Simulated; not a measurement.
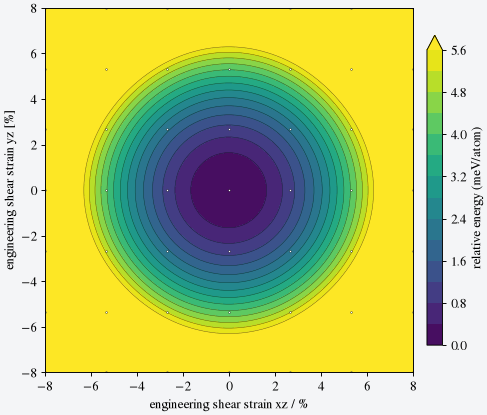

TaO3 (Pm-3m, No. 221; 4 atoms in the cell). 
- The energy is mapped over two homogeneous strains (x, y and z along the cube axes).
- Coordinates scanned: (1) engineering shear strain xz; (2) engineering shear strain yz.
- Nothing is relaxed (symmetry fixes all fractional coordinates).
- Grid: 7 × 7 points; 10 points were computed and 39 follow by symmetry.
- Points are written as (first, second).
- Energies: meV/atom, counted from the lowest grid point.
- Method: DFT PBE, scalar-relativistic, plane waves, PAW. Settings: cutoff 520 eV, k-mesh 10×10×10, gaussian smearing 0.15 eV, spin-polarised.

In the figure: filled contours, dots at the grid points, one colour for all values above the top of the scale. Between grid points the surface is interpolated.

**Where is the minimum, and how stiff is the crystal against these two strains (in GPa)?**

The interpolated minimum is at 0.0 % and 0.0 %. Divided by the cell volume of 61.9 Å³, the second derivatives of the energy there are about 31 GPa along the first strain and 31 GPa along the second, with a cross term of about 0 GPa (clamped ions). Round the minimum the contours are nearly round: the two directions are equally stiff and uncoupled.

PAW datasets: the set soft_1.

The run behind this (4 atoms in its input) took 13 min (wall time) on 2 threads of Arm Neoverse N1. Command: `dft run input.yaml --threads 2 --pin off --max-ram 4096MiB --backend cpu --events-out ev --progress --plain --runs-dir out`. The host was shared, so the time is rough. The program was a development build.
